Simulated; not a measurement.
# Al₂O₃: thermopower against doping

Corundum (Al₂O₃) in the trigonal space group R3̄c, with a = 4.761 Å and c = 12.996 Å. The bands were computed in the unnamed code with LDA on 12 × 12 × 12 k-points. The Boltzmann equation is solved for rigid bands with a constant relaxation time τ. The run uses the measured cell.

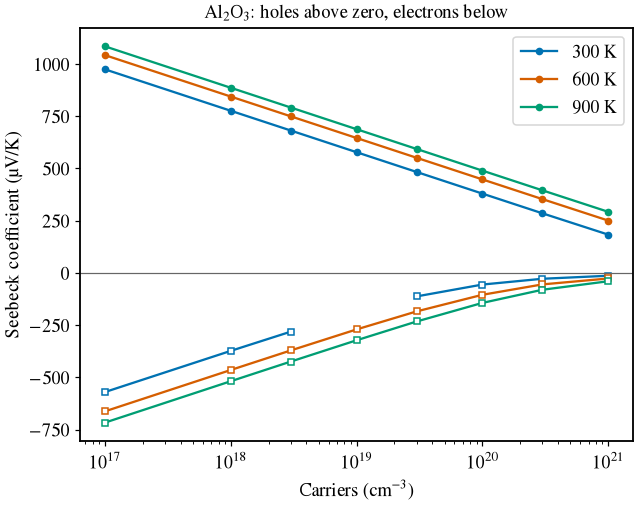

## Exercises

1. Which carriers give the larger |S| at 300 K and 10²⁰ cm⁻³?
2. What is S of holes at 10¹⁹ cm⁻³ and 300 K?
3. What does heating to 900 K do to it?
4. Why does |S| fall with doping?

## Answers

1. Holes: 380 µV/K against 56 µV/K.
2. About 578 µV/K.
3. |S| rises to 688 µV/K.
4. More carriers bring the Fermi level closer to the band of the holes or into it, so that each carries less energy relative to the Fermi level.

A crystal with so wide a gap can hardly be doped like this; the curves show what its bands alone would give. Points that the mesh of k-points doesn't resolve are missing.

Wall times in the study that this comes from, which may hold more runs than are used here (unnamed code, LDA, Al2O3, 10 atoms, k-mesh 6×6×6, cutoff 420 eV), all on 4 threads of Arm Neoverse N1, shared host:

| run | dense mesh | wall time |
| --- | --- | --- |
| SCF | – | 3.1 s |
| relaxation of atoms | – | 10 s |
| SCF, dense-mesh levels and bands, from a saved state | 12×12×12 | 14 s |
| SCF and states at listed k-points, from a saved state | – | 11 s |
